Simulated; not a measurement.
# Run report: PtS₂F, geometry relaxation (part 1 of 4)

System: PtS₂F (slab, 4 atoms in the cell).
Method: DFT PBE+D3(BJ), scalar-relativistic, plane waves, PAW, PAW set soft_1, spin-polarised.

The structure derives from an entry of the Crystallography Open Database. The input holds or restrains some coordinates. Forces given for the steps count only the free coordinates.

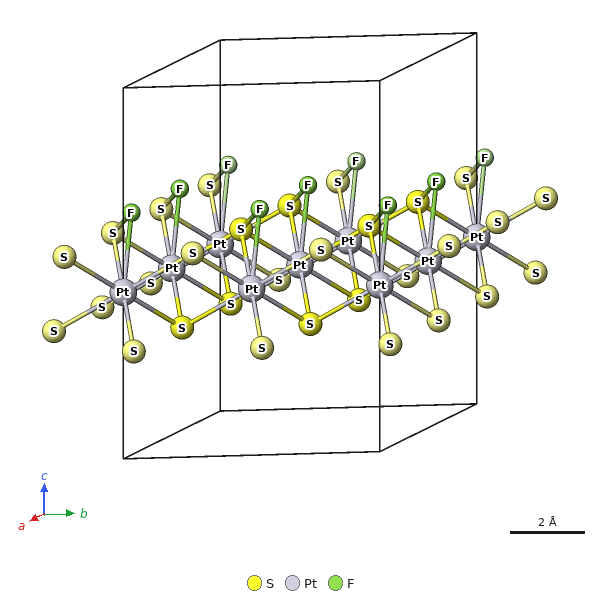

*The input geometry (ball-and-stick view of the 2 × 2 repeat of the cell, with the vacuum cut short, seen slightly off an axis; neighbours outside the cell are drawn fainter). An atom can appear more than once, as a periodic image.*

## Results in brief

- outcome: converged under the restraints of the input
- electrons treated: 37
- free energy: −15136.5839 eV
- work function, top face: 8.61 eV
- work function, bottom face: 5.65 eV
- Fermi energy: −1.755 eV
- gap on the k-point mesh: none (metallic)
- net moment of the cell: 0.00 μB
- integrated absolute moment: 0.00 μB
- final volume: 195.34 Å³
- work function (upper face): 8.61 eV
- largest force (length of the vector) at the end, held atoms and coordinates included: 1.421 eV/Å
- hardware: 1 thread of Arm Neoverse V1, 24 GiB of memory available, shared host
- wall time: 5 min
- peak memory: 0.61 GiB

## Remarks

The program warns: some starting moments were not kept; the exchange-correlation potential is rough where the density is thin. Spin–orbit coupling is left out, which matters for Pt.

## The input
```yaml
crystal:
  lattice:
    - [3.5415277692, 0.0, 0.0]
    - [-1.7707638846, 3.0670530163, 0.0]
    - [0.0, 0.0, 17.9835301295]
  atoms:
    - { symbol: S, position: [0.6666666667, 0.3333333333, 0.2224257402] }
    - { symbol: Pt, position: [0.0, 0.0, 0.2914758686] }
    - { symbol: S, position: [0.3333333333, 0.6666666667, 0.360525997] }
    - { symbol: F, position: [0.8333333333, 1.0, 0.408754491], spin: 1.0 }
basis:
  ecutwfc: 420
kpoints:
  mp_grid: { grid: [9, 9, 1] }
hamiltonian:
  xc: pbe
  pseudopotentials: { kind: paw, paw: { folder: soft_1 } }
  dispersion: d3bj
scf:
  occupations: { method: gaussian, width: 0.05 }
output:
  forces: true
  eigenvalues: true
  populations: true
  write_density: true
  write_potential: true
  elf: true
  volumetric_format: npy
magnetization:
  spin_polarized: true
relax:
  adjacent_minimum: "off"
  f_tol: 0.025
  max_steps: 16
  constraints: [{ sites: [0, 1, 2] }, { sites: [3], fix: xy }]
efield:
  axis: 3
  dipole_correction: true
  ramp_width: 0.04
```

Launch command:
```bash
dft run input.yaml --threads 1 --pin off --max-ram 3072MiB --backend cpu --events-out ev --progress --plain --runs-dir out
```

## The program's output
```
Engine: dft, aarch64-unknown-linux-gnu
Pseudopotentials: kind: paw
Pseudopotential: S, paw, valence charge 6, recommended cutoff 420 eV (normal), [file]
Pseudopotential: Pt, paw, valence charge 18, recommended cutoff 420 eV (normal), [file]
Pseudopotential: F, paw, valence charge 7, recommended cutoff 420 eV (normal), [file]
Functional definition: PBE
  parameter kappa = 0.804
  parameter beta = 0.06672455060314922
  exchange = pbe_x(kappa = kappa, mu = beta*pi^2/3)
  correlation = pbe_c(beta = beta)
Crystal: 4 atoms, lattice volume = 195.338 Å³
Basis set: ecut = 420 eV, 3775 PW (Γ), exchange–correlation on 48×48×250 points (8 copies of the dense FFT grid, shifted against one another)
Bands: 23, of which v1, the nominal top of the filled ones, is band 19 counted from 1 (18 counted from 0)
Symmetry: 1 space group operations
k-points: 41 of 81 (time reversal used)
Non-local potential: S, projectors of the file, l = 0: 2, l = 1: 2, l = 2: 1
Non-local potential: Pt, projectors of the file, l = 0: 3, l = 1: 2, l = 2: 2, l = 3: 1
Non-local potential: F, projectors of the file, l = 0: 2, l = 1: 2, l = 2: 1
PAW form: soft (Blöchl's): semilocal exchange-correlation on the pseudo side does not see the compensation charge
PAW one-centre angular grid: S, 110 points (default); XC on 64 Gauss nodes
PAW one-centre angular grid: Pt, 590 points (default); XC on 64 Gauss nodes
PAW one-centre angular grid: F, 110 points (default); XC on 64 Gauss nodes
Initial density: superposition of atomic densities (neutral atoms: chi_scale 0, normalization atom)
Starting moments: Σ|m| = 1 μB on 1 of 4 sites
Initial wavefunctions: pseudopotential atomic-orbital guess
Functional: x = pbe(κ = 0.804, μ = 0.2195149727645171), c = pbe(β = 0.06672455060314922)
SCF iter   1: F=—  HF=-15135.194535 eV  |F-HF|=—  |Δ(HF+E_count)|=         —  Δρ=3.99e-2 (↑2.63e-2 ↓3.99e-2)  dr2=6.91e0  dr2_m=6.93e-1  M=0.420 μB ∫|m|=0.456 μB  β_m=0.52  ethr=3.10e-3  p=-0.000 e·Å  D=-1.19e-6 V/Å  ΔV_dip=0.00 eV  dr2_dipole=2.78e-2  V_vac-E_F(+/−)=4.97/4.97 eV  ⟨swp⟩=10.6  Hψ=12840  notcnv=0
Mixer restart at iter 1: flushing history
efield: sawtooth ramp at fractional position 0.7956 (placed from the atoms, in the widest stretch of the axis that holds none; the zero of the levels goes with the place), width 0.0400; the density the first Hamiltonian is built on has a dipole p = -0.000 e·Å; the dipole correction subtracts the counter field D = -1.19e-6 V/Å, which shifts the + side's vacuum level by +0.00 eV against the − side's; the planar-averaged density in the ramp window peaks in size at 4.5e-6 e/Å³
preconditioner: auto → LDOS  [metal: Δε(μ)=0.012 eV  Ē_g=9.199 eV  σ=0.050 eV  W_gap=0.13  n_scr=16 (ndim 8)  ℏωp=13.8 eV  f_vac=0.654  D(μ)=2.35/eV (n_scr^D=8)]
spin=Collinear: LDOS preconditioning applied to the charge; magnetization (m = ρ↑ − ρ↓) channel mixes plain (no charge-response kernel on spin).
SCF iter   2: F=—  HF=-15135.290776 eV  |F-HF|=—  |Δ(HF+E_count)|=   9.62e-2  Δρ=2.35e-2 (↑1.74e-2 ↓2.35e-2)  dr2=2.99e0  dr2_m=2.29e-1  M=0.378 μB ∫|m|=0.412 μB  β_m=0.52  ethr=3.10e-3  p=0.009 e·Å  D=8.02e-3 V/Å  ΔV_dip=-0.14 eV  dr2_dipole=7.57e-3  V_vac-E_F(+/−)=5.06/5.21 eV  ⟨swp⟩=2.5  Hψ=3865  notcnv=0  defer=22
density mixer auto → msr1: a metal under ldos (density of states about μ 0.99 of a free-electron gas's, 16 screened modes)
SCF iter   3: F=—  HF=-15135.524517 eV  |F-HF|=—  |Δ(HF+E_count)|=   2.34e-1  Δρ=5.05e-3 (↑5.05e-3 ↓3.36e-3)  dr2=1.18e-1  dr2_m=7.10e-3  M=0.186 μB ∫|m|=0.211 μB  β_m=0.66  ethr=3.10e-3  p=-0.003 e·Å  D=-3.13e-3 V/Å  ΔV_dip=0.06 eV  dr2_dipole=2.43e-4  V_vac-E_F(+/−)=5.52/5.46 eV  ⟨swp⟩=2.9  Hψ=3796  notcnv=0  defer=23
SCF iter   4: F=—  HF=-15135.542617 eV  |F-HF|=—  |Δ(HF+E_count)|=         —  Δρ=1.34e-3 (↑1.34e-3 ↓1.30e-3)  dr2=2.55e-3  dr2_m=1.99e-3  M=0.078 μB ∫|m|=0.094 μB  β_m=0.66  ethr=3.19e-4  p=-0.024 e·Å  D=-2.24e-2 V/Å  ΔV_dip=0.40 eV  dr2_dipole=1.09e-5  V_vac-E_F(+/−)=5.88/5.47 eV  ⟨swp⟩=3.5  Hψ=4070  notcnv=0  defer=20
SCF iter   5: F=—  HF=-15135.544658 eV  |F-HF|=—  |Δ(HF+E_count)|=   2.04e-3  Δρ=6.78e-4 (↑5.54e-4 ↓6.78e-4)  dr2=2.31e-4  dr2_m=5.25e-4  M=0.054 μB ∫|m|=0.064 μB  β_m=0.83  ethr=6.88e-6  p=-0.027 e·Å  D=-2.49e-2 V/Å  ΔV_dip=0.45 eV  dr2_dipole=4.52e-6  V_vac-E_F(+/−)=5.92/5.48 eV  ⟨swp⟩=2.8  Hψ=4351  notcnv=0  defer=20
SCF iter   6: F=—  HF=-15135.545425 eV  |F-HF|=—  |Δ(HF+E_count)|=   7.67e-4  Δρ=2.68e-4 (↑2.57e-4 ↓2.68e-4)  dr2=1.43e-4  dr2_m=9.92e-5  M=0.029 μB ∫|m|=0.034 μB  β_m=0.77  ethr=6.25e-7  p=-0.027 e·Å  D=-2.52e-2 V/Å  ΔV_dip=0.45 eV  dr2_dipole=4.31e-6  V_vac-E_F(+/−)=5.93/5.48 eV  ⟨swp⟩=2.5  Hψ=3965  notcnv=0  defer=20
SCF iter   7: F=—  HF=-15135.545479 eV  |F-HF|=—  |Δ(HF+E_count)|=   5.40e-5  Δρ=1.48e-4 (↑1.48e-4 ↓1.44e-4)  dr2=8.82e-6  dr2_m=3.62e-5  M=0.020 μB ∫|m|=0.023 μB  β_m=0.88  ethr=3.85e-7  p=-0.027 e·Å  D=-2.53e-2 V/Å  ΔV_dip=0.46 eV  dr2_dipole=7.58e-7  V_vac-E_F(+/−)=5.93/5.48 eV  ⟨swp⟩=2.2  Hψ=3326  notcnv=0  defer=20
SCF iter   8: F=—  HF=-15135.545559 eV  |F-HF|=—  |Δ(HF+E_count)|=   8.01e-5  Δρ=4.23e-5 (↑3.85e-5 ↓4.23e-5)  dr2=5.25e-6  dr2_m=2.20e-6  M=0.003 μB ∫|m|=0.004 μB  β_m=0.90  ethr=2.38e-8  p=-0.028 e·Å  D=-2.55e-2 V/Å  ΔV_dip=0.46 eV  dr2_dipole=5.71e-7  V_vac-E_F(+/−)=5.93/5.48 eV  ⟨swp⟩=3.0  Hψ=4567  notcnv=0  defer=20
SCF iter   9: F=—  HF=-15135.545566 eV  |F-HF|=—  |Δ(HF+E_count)|=   6.91e-6  Δρ=1.95e-5 (↑1.95e-5 ↓1.87e-5)  dr2=4.45e-7  dr2_m=5.48e-7  M=0.002 μB ∫|m|=0.003 μB  β_m=0.95  ethr=1.42e-8  p=-0.027 e·Å  D=-2.54e-2 V/Å  ΔV_dip=0.46 eV  dr2_dipole=2.49e-8  V_vac-E_F(+/−)=5.93/5.48 eV  ⟨swp⟩=2.2  Hψ=2954  notcnv=0  defer=20
SCF iter  10: F=—  HF=-15135.545569 eV  |F-HF|=—  |Δ(HF+E_count)|=   2.55e-6  Δρ=5.53e-6 (↑4.62e-6 ↓5.53e-6)  dr2=1.98e-7  dr2_m=3.03e-8  M=0.001 μB ∫|m|=0.001 μB  β_m=0.90  ethr=1.20e-9  p=-0.027 e·Å  D=-2.54e-2 V/Å  ΔV_dip=0.46 eV  dr2_dipole=3.82e-8  V_vac-E_F(+/−)=5.93/5.48 eV  ⟨swp⟩=3.1  Hψ=4261  notcnv=0  defer=20
SCF iter  11: F=-15135.545569 eV  HF=-15135.545569 eV  |F-HF|=1.72e-9  |Δ(HF+E_count)|=   1.05e-7  Δρ=1.17e-6 (↑1.15e-6 ↓1.17e-6)  dr2=1.35e-8  dr2_m=9.07e-10  M=0.000 μB ∫|m|=0.000 μB  ethr=5.36e-10  p=-0.027 e·Å  D=-2.54e-2 V/Å  ΔV_dip=0.46 eV  dr2_dipole=1.55e-9  V_vac-E_F(+/−)=5.93/5.48 eV  ⟨swp⟩=13.9  Hψ=17055  notcnv=0
WARN: the starting moments were not kept: the SCF closed with an absolute magnetisation of 6.6e-5 μB, where they sum to 1 μB in size (1 site). That is at most 0.1 of that sum. Measured as dr2_m measures the in/out step, that magnetisation stands 6.5e-10 eV from none, at or under the dr2_threshold of 1.6e-5 eV: it is no larger than a step whose dr2_m would equal this threshold. The system may hold no moment; this SCF shows only that its start led to no more than that. To try another start: raise the starting moments (crystal.atoms[].spin, magnetization.per_species, magnetization.initial_magnetization, or on a non-collinear deck that types none of these the spinor_matrix: blocks that start its atoms; where the total moment is fixed, keep their sum and leave initial_magnetization as it is; typed ones take the place of any that the run laid by itself, positive ones on a crystal's lanthanoids without a Hubbard term where scf.initial_density.shell_occupations: [] is typed) or, if the notice of its spin-set hold's release reads "site moments contracting" or "site moments show no strong build", lengthen the hold (scf.mixing.spin_hold: { on: { confirm: 4 } }). Each may lead to a state that holds a moment. A second SCF, from the converged charge density, with the starting moments and any scf.initial_density.shell_occupations laid on it anew, would have followed, and was not run: the deck does not ask for one (magnetization.retry_lost_moments is false, the default). To let it run, set magnetization.retry_lost_moments: true and run the deck again, where that key's refused combinations let it; where memory then withholds it, that run's warning says so.
SCF 1 converged in 11 iterations: F = -15135.545569 eV  dr2 = 1.35e-8
  greatest PAW one-centre occupation: 1.000 electrons in one spin orbital (limit 2), on the Pt atom at site 1 (counted from 0), in its partial waves of l = 0
relax step   1: F+E_penalty+E_count = -15135.54556872 eV  Δ(F+E_penalty+E_count) = +0.000e0 eV  max|allowed force component| = 4.923e0 eV/Å  Δτ_max = 0.0000 Å  (11 SCF iters, dr2 threshold 1.56e-5 eV, accepted)
Initial density: handed on by an earlier stage of this run
Starting moments: Σ|m| = 1 μB on 1 of 4 sites; this step starts from the density that it was given
Initial wavefunctions: those handed on with the density
iter 1 solved again at ethr=1.06e-3 eV; its pass at ethr=3.10e-3 eV (dr2=3.92e-1 eV) is discarded
```
